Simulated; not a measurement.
# The AlAs/GaAs superlattice along [001]: levels across the interface, part 3 of 3

Aim: core levels and layer-resolved states across the AlAs/GaAs superlattice along [001].

DFT, LDA, plane-wave PAW, default files, scalar-relativistic.

So far: The starting structure; Relaxing the atoms; Bands by layer.

### Step 3. Bands by layer (continued)

Regions along c: AlAs middle from 2.8 to 6.9 Å, GaAs middle from 14.0 to 18.0 Å.

States with weight above 0.08 nearest the zero at M of the zone, within the window kept, -6.8 to 4.2 eV (levels that the program groups as degenerate share a row):

```
E (eV)  weight, total  weight, AlAs middle  weight, GaAs middle
 -2.50           1.00                 0.17                 0.13
 -2.50           1.00                 0.23                 0.20
 -2.49           2.00                 0.38                 0.35
  1.23           1.00                 0.20                 0.07
  1.26           1.00                 0.33                 0.14
  1.84           2.00                 0.31                 0.40
  2.37           1.00                 0.13                 0.06
  2.43           1.00                 0.09                 0.08
  2.44           1.00                 0.30                 0.37
  2.50           1.00                 0.13                 0.28
```

States with weight above 0.08 nearest the zero at Γ of the zone, within the window kept, -6.8 to 4.2 eV (levels that the program groups as degenerate share a row):

```csv
E (eV),"weight, total","weight, AlAs middle","weight, GaAs middle"
-1.68,2.00,0.30,0.22
-1.66,2.00,0.46,0.47
-0.75,2.00,0.73,0.32
-0.68,2.00,0.14,0.24
-0.04,2.00,0.15,0.59
0.00,1.00,0.15,0.21
0.99,1.00,0.12,0.15
1.14,1.00,0.38,0.09
1.35,1.00,0.07,0.21
1.47,1.00,0.04,0.39
```

The largest force component on a free atom is 0.002 eV/Å, so the atoms are at rest for these settings too.

### Step 4. An end member: AlAs

System of this step: AlAs. The structure is cubic, space group F-43m (No. 216). Conventional cell: a = 5.661 Å, b = 5.661 Å, c = 5.661 Å, α = 90.00°, β = 90.00°, γ = 90.00°. Nearest to Al lie 4 As at 2.45 Å. Nearest to As lie 4 Al at 2.45 Å. Farther neighbours are not listed.

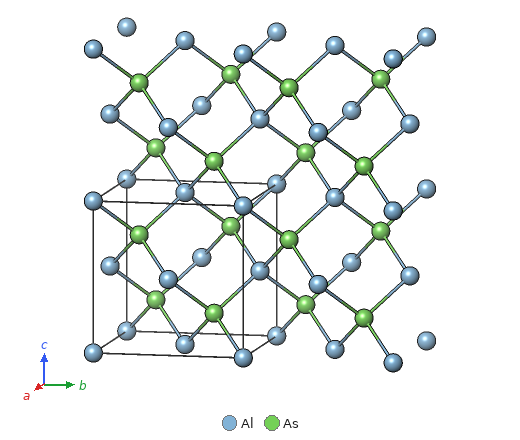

The cell of this step (aluminium light blue, arsenic green). Bonds to atoms that aren't drawn are left out. 1×2×2 conventional cells are drawn. Some periodic images of atoms are drawn too.

The pure end member fixes one end of the scale.

input.yaml reads:

```yaml
crystal:
  lattice:
    - [4.0027900669, 0.0, 0.0]
    - [0.0, 4.0027900669, 0.0]
    - [0.0, 0.0, 5.6608]
  atoms:
    - { symbol: Al, position: [0.0, 0.0, 0.0] }
    - { symbol: As, position: [0.5, 0.0, 0.25] }
    - { symbol: Al, position: [0.5, 0.5, 0.5] }
    - { symbol: As, position: [0.0, 0.5, 0.75] }
kpoints:
  mp_grid: { grid: [8, 8, 6] }
scf:
  occupations: { method: fermi_dirac, width: 0.02 }
  n_extra_bands: 8
hamiltonian:
  xc: lda
  pseudopotentials: { kind: paw }
output:
  forces: true
  stress: true
  write_potential: true
  volumetric_format: []
  dos:
    projected: true
    de: 0.05
    e_range: [-30, 12]
    nscf_kmesh: { grid: [12, 12, 8] }
```

Launch:

```
$ dft run input.yaml --threads 4 --pin off --max-ram 10240MiB --backend cpu --events-out ev --progress --plain --runs-dir out
```

Numbers of over 12 decimals in the logs are rounded to 6 here.

What it wrote:

```text
[...]
Crystal: 4 atoms, lattice volume = 90.699 Å³
Basis set: ecut = 420 eV, 1787 PW (Γ)
Bands: 26, of which v1, the nominal top of the filled ones, is band 18 counted from 1 (17 counted from 0)
Symmetry: 16 space group operations
[...]
k-points: 60 of 384 (time reversal used)
[...]
SCF iter   1: F=—  HF=-10574.979001 eV  |F-HF|=—  |Δ(HF+E_count)|=         —  Δρ=4.01e-3  dr2=8.21e-3  ethr=1.77e-3  ⟨swp⟩=6.5  Hψ=7757  notcnv=0  defer=1
[...]
SCF iter   7: F=-10574.976483 eV  HF=-10574.976483 eV  |F-HF|=7.11e-9  |Δ(HF+E_count)|=   7.76e-8  Δρ=1.21e-6  dr2=2.12e-9  ethr=6.30e-11  ⟨swp⟩=7.0  Hψ=8205  notcnv=0
SCF 1 converged in 7 iterations: F = -10574.976483 eV  dr2 = 2.12e-9
[...]
SCF converged after 7 iterations
Free energy (F): -10574.976483 eV
[...]
Internal energy: -10574.976483 eV  (E = F + TS)
E sigma→0 (E₀):  -10574.976483 eV
Fermi energy:    6.798578 eV
[...]
--- Stress (GPa, compression-positive) ---
       -1.219115       0.000000      -0.000000
        0.000000      -1.219115       0.000000
        0.000000       0.000000      -1.242317
  P = ⅓ Tr σ = -1.2268 GPa (-12.268 kbar)
--- Band table (eV; the first three rows and the last of 60) ---
  k-point 0: bands = [... 14 lower, 3.9542, 6.1201, 6.1202, 6.1202, 7.4721, 7.9693, 8.3317, 10.3878, ... 4 higher]
  k-point 1: bands = [... 14 lower, 4.0509, 5.3161, 5.8748, 5.8748, 7.6232, 8.5068, 8.8155, 10.0519, ... 4 higher]
  k-point 2: bands = [... 14 lower, 4.3347, 4.3347, 5.3397, 5.3397, 8.0376, 9.0369, 9.3529, 9.9162, ... 4 higher]
  k-point 59: bands = [... 14 lower, 2.9316, 2.9316, 3.2921, 3.2921, 10.3743, 10.3743, 11.6907, 11.6907, ... 4 higher]
```

The job ended after 11 s (4 threads of Arm Neoverse V1, shared host; peak memory 0.45 GiB).

This step gave:

| Quantity | Value |
| --- | --- |
| free energy | -10574.9765 eV |
| Fermi energy | 6.799 eV |
| symmetry operations | 16 |
| pressure | -1.227 GPa |
| gap on the k-mesh | 1.352 eV |
| share of occupied states in no projected shell | 0.0062 of the occupied states in the window |

From the valence-band maximum. The planar mean, electrostatic potential by z:

```
z (Å)  planar mean, electrostatic potential (eV)
 0.00                                      -1.02
 0.42                                      -1.46
 0.85                                      -1.68
 1.27                                      0.006
 1.70                                     -0.504
 2.12                                      -1.93
 2.55                                      -1.21
 2.97                                      -1.07
 3.40                                      -1.78
 3.82                                      -1.13
 4.25                                      0.204
 4.67                                      -1.13
 5.09                                      -1.78
 5.52                                      -1.07
```

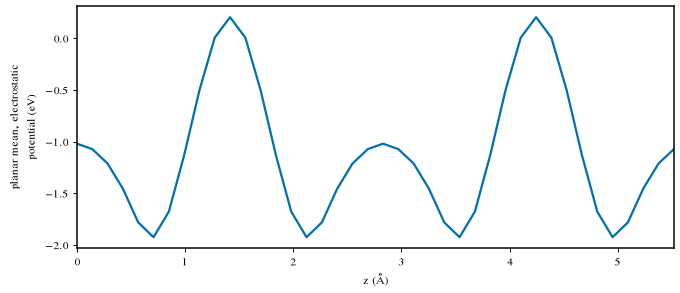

Planar mean, electrostatic potential, plotted against z.

The spectra weight each projected shell by its atomic cross section (Dirac–Hartree–Slater) and angular factor, for unpolarised light with the analyser at 60° from the beam. Broadening, on top of any smearing of the DOS itself: a Gaussian of 0.2 eV and a Lorentzian of 0.1 eV plus 0.03 times the binding energy (full widths), Fermi edge at 77 K. Curves are cut 10 eV under the photon energy, above any shell that the free atom's threshold puts out of reach, or at the lower edge of the window: 11.2 eV at 21.2 eV, 13.4 eV at 100 eV, 13.4 eV at 150 eV, 13.4 eV at 1486.7 eV and 13.4 eV at 5950 eV. Dipole terms alone, which is rough above 3 keV; no background, satellites or final-state effects.

How the area divides among the shells (%):

```
shell  21.2 eV  100 eV  150 eV  1486.7 eV  5950 eV
Al 3s      2.5    17.1    14.8        8.3      6.4
Al 3p      2.0    24.4    18.3        1.7      0.4
As 4s      0.1    30.5    29.9       36.2     57.4
As 4p     95.4    27.9    37.0       53.8     35.9
```

Cross sections used, in Mb an electron:

| shell | 21.2 eV | 100 eV | 150 eV | 1486.7 eV | 5950 eV |
| --- | --- | --- | --- | --- | --- |
| Al 3s | 0.15 | 0.053 | 0.028 | 3.5e-4 | 1.0e-5 |
| Al 3p | 0.070 | 0.040 | 0.018 | 4.0e-5 | 3.1e-7 |
| As 4s | 0.0061 | 0.057 | 0.034 | 9.1e-4 | 5.4e-5 |
| As 4p | 1.3 | 0.021 | 0.017 | 5.2e-4 | 1.3e-5 |

### Step 5. An end member: GaAs

System of this step: GaAs. The structure is tetragonal, space group I-4m2 (No. 119). The conventional cell has a = 4.003 Å, b = 4.003 Å, c = 5.646 Å, α = 90.00°, β = 90.00°, γ = 90.00°. Ga has 4 As at 2.45 Å nearest. Nearest to As lie 4 Ga at 2.45 Å. Farther neighbours are not listed.

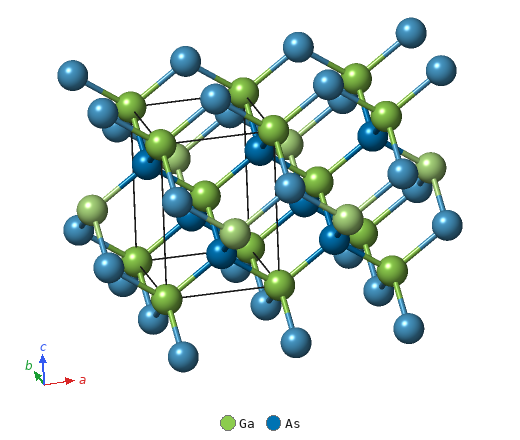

The cell of this step (gallium green, arsenic blue). 2×1×1 cells are drawn. Some periodic images of atoms are drawn too.

The pure end member fixes one end of the scale.

input.yaml, the sections that differ from step 4:

```yaml
crystal:
  lattice:
    - [4.0027900669, 0.0, 0.0]
    - [0.0, 4.0027900669, 0.0]
    - [0.0, 0.0, 5.64589]
  atoms:
    - { symbol: Ga, position: [0.0, 0.0, 0.0] }
    - { symbol: As, position: [0.5, 0.0, 0.25] }
    - { symbol: Ga, position: [0.5, 0.5, 0.5] }
    - { symbol: As, position: [0.0, 0.5, 0.75] }
# kpoints, scf, hamiltonian, output: as in step 4
```

What it wrote:

```text
[...]
Crystal: 4 atoms, lattice volume = 90.460 Å³
Basis set: ecut = 420 eV, 1787 PW (Γ)
Bands: 36, of which v1, the nominal top of the filled ones, is band 28 counted from 1 (27 counted from 0)
Symmetry: 16 space group operations
[...]
k-points: 60 of 384 (time reversal used)
[...]
SCF iter   1: F=—  HF=-16962.582693 eV  |F-HF|=—  |Δ(HF+E_count)|=         —  Δρ=5.18e-3  dr2=1.65e-2  ethr=1.77e-3  ⟨swp⟩=6.1  Hψ=7889  notcnv=0  defer=1
[...]
SCF iter   7: F=-16962.576006 eV  HF=-16962.576006 eV  |F-HF|=2.04e-10  |Δ(HF+E_count)|=   8.81e-8  Δρ=2.01e-6  dr2=2.92e-9  ethr=1.79e-10  ⟨swp⟩=10.8  Hψ=12948  notcnv=0
SCF 1 converged in 7 iterations: F = -16962.576006 eV  dr2 = 2.92e-9
[...]
SCF converged after 7 iterations
Free energy (F): -16962.576006 eV
[...]
Internal energy: -16962.576003 eV  (E = F + TS)
E sigma→0 (E₀):  -16962.576005 eV
Entropy (-TS):   -0.000003 eV (-0.001 meV/atom)
Fermi energy:    8.004451 eV
[...]
--- Stress (GPa, compression-positive) ---
       -1.997395       0.000000       0.000000
        0.000000      -1.997395      -0.000000
        0.000000      -0.000000      -1.892028
  P = ⅓ Tr σ = -1.9623 GPa (-19.623 kbar)
--- Band table (eV; the first three rows and the last of 60) ---
  k-point 0: bands = [... 24 lower, 5.1631, 7.8497, 7.8497, 7.8641, 8.1304, 9.1969, 9.3963, 11.5367, ... 4 higher]
  k-point 1: bands = [... 24 lower, 5.2782, 6.5055, 7.5152, 7.5152, 9.1491, 9.4586, 9.7342, 11.1620, ... 4 higher]
  k-point 2: bands = [... 24 lower, 5.6163, 5.6163, 6.8326, 6.8326, 9.3124, 10.2701, 10.3854, 10.8309, ... 4 higher]
  k-point 59: bands = [... 24 lower, 4.3051, 4.3051, 4.4944, 4.4944, 12.4032, 12.4032, 12.5066, 12.5066, ... 4 higher]
```

Run time: 15 s. Hardware: 4 threads; peak memory 0.53 GiB; 58 s of CPU time.

This step gave:

```
free energy                                    : -16962.5760 eV
Fermi energy                                   : 8.004 eV
pressure                                       : -1.962 GPa
gap on the k-mesh                              : 0.2663 eV
share of occupied states in no projected shell : 0.002 of the occupied states in the window
```

From the valence-band maximum. Table of planar mean, electrostatic potential by z:

```
z (Å)  planar mean, electrostatic potential (eV)
 0.00                                      -2.31
 0.28                                      -2.24
 0.71                                      -2.38
 0.99                                      -1.45
 1.27                                     -0.349
 1.55                                     -0.349
 1.98                                      -2.04
 2.26                                      -2.37
 2.54                                      -2.24
 2.96                                      -2.30
 3.25                                      -2.25
 3.53                                      -2.38
 3.95                                     -0.835
 4.23                                     -0.160
 4.52                                     -0.835
 4.80                                      -2.04
 5.22                                      -2.25
 5.50                                      -2.30
```

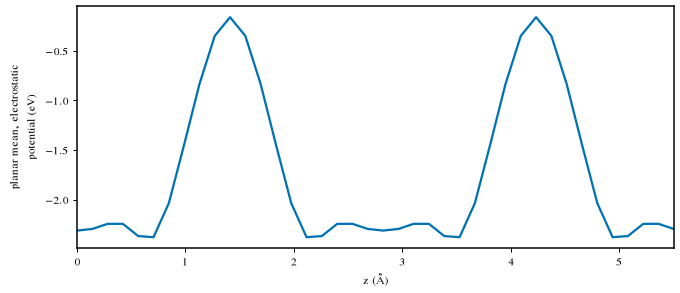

Planar mean, electrostatic potential, plotted against z.

The spectra weight each projected shell by its atomic cross section (Dirac–Hartree–Slater) and angular factor, for unpolarised light with the analyser at 60° from the beam. Broadening, on top of any smearing of the DOS itself: a Gaussian of 0.3 eV and a Lorentzian of 0.05 eV plus 0.05 times the binding energy (full widths), Fermi edge at 20 K. Curves are cut 10 eV under the photon energy, above any shell that the free atom's threshold puts out of reach, or at the lower edge of the window: 11.2 eV at 21.2 eV, 16.5 eV at 40.8 eV, 16.5 eV at 150 eV, 16.5 eV at 1486.7 eV and 16.5 eV at 5950 eV. Dipole terms alone, which is rough above 3 keV; no background, satellites or final-state effects.

How the area divides among the shells (%):

| shell | 21.2 eV | 40.8 eV | 150 eV | 1486.7 eV | 5950 eV |
| --- | --- | --- | --- | --- | --- |
| Ga 4s | 0.2 | 1.9 | 0.5 | 3.7 | 15.7 |
| Ga 4p | 11.9 | 1.5 | 0.2 | 2.1 | 3.6 |
| Ga 3d | 0.0 | 85.3 | 97.3 | 76.8 | 28.9 |
| As 4s | 0.1 | 3.0 | 0.9 | 7.4 | 33.1 |
| As 4p | 87.8 | 8.3 | 1.0 | 10.0 | 18.7 |

### Step 6. Summary of results

In words: No offset is given: the bulk runs kept a spacing along [001] that differs by 1.9 % from that of the relaxed layers, so they aren't the layers' strain state. A full set of core levels wasn't obtained in this session. At 21.2 eV the valence spectrum has its highest listed peaks within 10.8 eV at 1.6 eV (As 4p), 2.3 eV (As 4p), 3.5 eV (As 4p), 5.5 eV (As 4p) and 6.4 eV (As 4p). At 1486.7 eV the valence spectrum has its highest listed peaks within 13 eV at 1.7 eV (As 4p), 2.4 eV (As 4p), 5.5 eV (As 4p), 6.4 eV (mixed, Ga 4s leading) and 10.6 eV (As 4s), and the deeper Ga 3d line at 14.8 eV is higher still (without the spin–orbit splitting that a measurement shows). The shell named is the one with most of the intensity, cross sections included, not always the one with most states there. In the main run, from 1486.7 eV towards hard X-rays the As 4s share grows by 32 points, as its cross section falls more slowly with photon energy than those of the shells it gains on. Semilocal functionals put filled localised shells such as Ga 3d too near the top of the filled states.

[Logs are printed without paths, hosts, clocks, repeated set-up lines and the standing remarks that a program may print on its own settings, such as how far it seeks lower states.]

[Hosts, paths, dates, database ids (printed as entryN), source tags and the programs' standing remarks are cut or masked in the printed files.]

[Maps of the electrostatic potential energy from the program leave out the sawtooth potential of an applied field or a dipole correction, so their vacuum need not be flat; work functions include it.]
